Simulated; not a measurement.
# Bands of CsPbBr₃ along high-symmetry lines

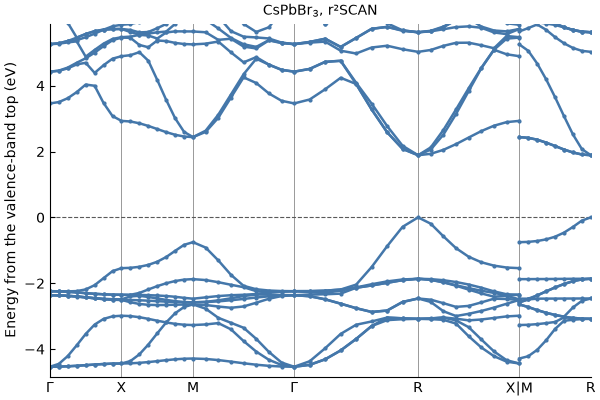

CsPbBr₃ (space group Pm3̄m, No. 221), with a = 5.870 Å. The bands below were computed with r²SCAN (a plane-wave cutoff of 500 eV and 4 × 4 × 4 k-points). Dots are the computed points. Zero is the top of the valence band.

Both band edges lie at R on this path. The gap is 1.89 eV and direct on this path, to within 0.01 eV. The uppermost set of filled bands, nine in number, spans 4.5 eV on these lines. No spin–orbit coupling is included, which for Pb changes the bands noticeably.

Measured cost: 5.7 s on 4 threads of Arm Neoverse V2, shared host (SCF and bands, r2SCAN, CsPbBr3, 5 atoms, k-mesh 4×4×4, cutoff 500 eV).
